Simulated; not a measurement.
# Atoms in MgN₂O₆

MgN₂O₆, cubic, space group Pa3̄ (No. 205), a = 7.552 Å. Cell and atoms were relaxed with r²SCAN.

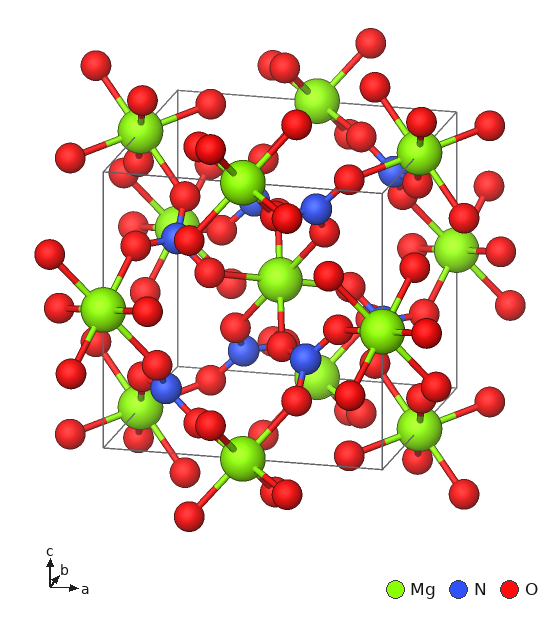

The frame is the conventional cell. Atoms beyond the cell are drawn where they complete the neighbours of those inside.

## Questions

1. By how many O atoms is Mg surrounded, and in which shape?
2. How many O atoms surround each N, and how are they arranged?
3. And seen from O: to which atoms is it bound?

## Answers

1. Six O, at the corners of a distorted octahedron, 2.09 Å away.
2. Three O, in a flat triangle, 1.25 Å away.
3. To one Mg and one N.

Whether MgN₂O₆ takes this structure at room conditions isn't tested here.

The run (cell relaxation, r2SCAN, MgN2O6, 36 atoms, k-mesh 4×4×4, cutoff 500 eV) took 2.2 min on 4 threads of Arm Neoverse V1, shared host.
